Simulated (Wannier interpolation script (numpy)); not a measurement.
# Where the Berry curvature of FeNi sits

Tetrataenite (FeNi), tetragonal, space group P4/mmm (No. 123), a = 2.533 Å and c = 3.582 Å. PBE with spin–orbit coupling in the unnamed code; Wannier functions on 5 × 5 × 4 k-points give the curvature at any point between. The map shows the z component of the Berry curvature of the filled states on the plane through Γ at right angles to z, over one repeat of the reciprocal lattice. Here x lies along a and z along c. The majority spins point along +z; turning them round would reverse the colours.

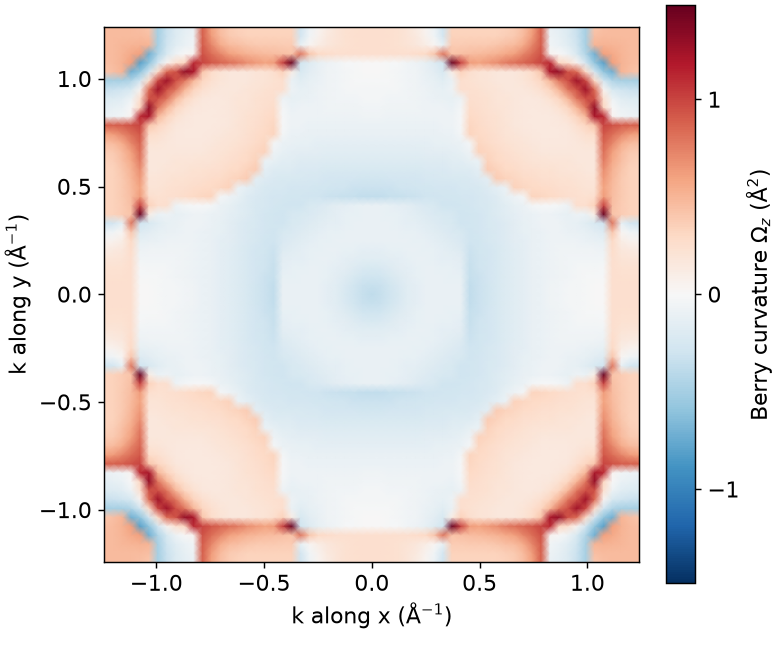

The curvature is uneven: 16 % of the points hold half of its total size. Sampled on 61 × 61 points, the values run from −0.5 to 4.8 Å², and the colour scale is logarithmic away from zero. The points lie 0.041 Å⁻¹ apart; finer structure doesn't show, so thin lines can break up into dashes, and the extremes depend on the spacing.

Unless a measurement is named, the values are calculated.

The run (Wannier interpolation script, sums over meshes up to 50×50×40, PBE, spin-orbit, FeNi, 2 atoms, k-mesh 5×5×4, cutoff 1070 eV) took 56 s on 2 threads of Arm Neoverse V2, shared host. The earlier runs whose files it reads are not counted.
